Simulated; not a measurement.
# Zone-centre vibrations of Rb₂Te

Rb₂Te, cubic, space group Fm3̄m (No. 225), with a = 8.264 Å. Zone-centre modes computed with LDA from force constants that density-functional perturbation theory gave on 2 × 2 × 2 wavevectors, at the computed lattice constants. Each line is drawn with a width of 4 cm⁻¹, chosen for the plot; the lines are those of transverse modes, and the longitudinal ones of polar modes lie higher.

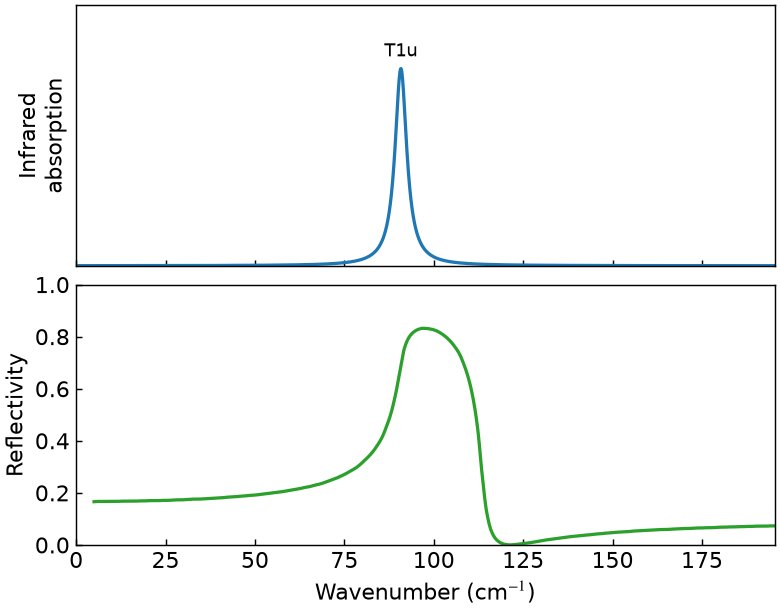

The primitive cell has three atoms, so there are 6 optical modes at the zone centre; they fall on two frequencies. Only the T1u mode at 90.8 cm⁻¹ shows in the infrared spectrum. The vibrations raise the dielectric constant from 3.63 (electrons alone) to 5.68. By the Lyddane–Sachs–Teller relation the longitudinal partner of the single infrared mode then lies at 114 cm⁻¹. More than 80 % of the light is reflected from about 95 to 105 cm⁻¹: the reststrahlen band. The reflectivity treats each mode as an oscillator whose damping is assumed to be 2 % of its frequency.

| frequency (cm⁻¹) | modes | symmetry | infrared (strongest = 100) |
| --- | --- | --- | --- |
| 75.9 | 3 | T2g | 0 |
| 90.8 | 3 | T1u | 100 |

Whether Rb₂Te takes this structure at room conditions isn't tested here.

Measured cost: 73 s on 2 threads of Intel Xeon 6975P-C (Granite Rapids), shared host (DFPT phonons, LDA, Rb2Te, 3 atoms, k-mesh 6×6×6, cutoff 420 eV, q-mesh 2×2×2).
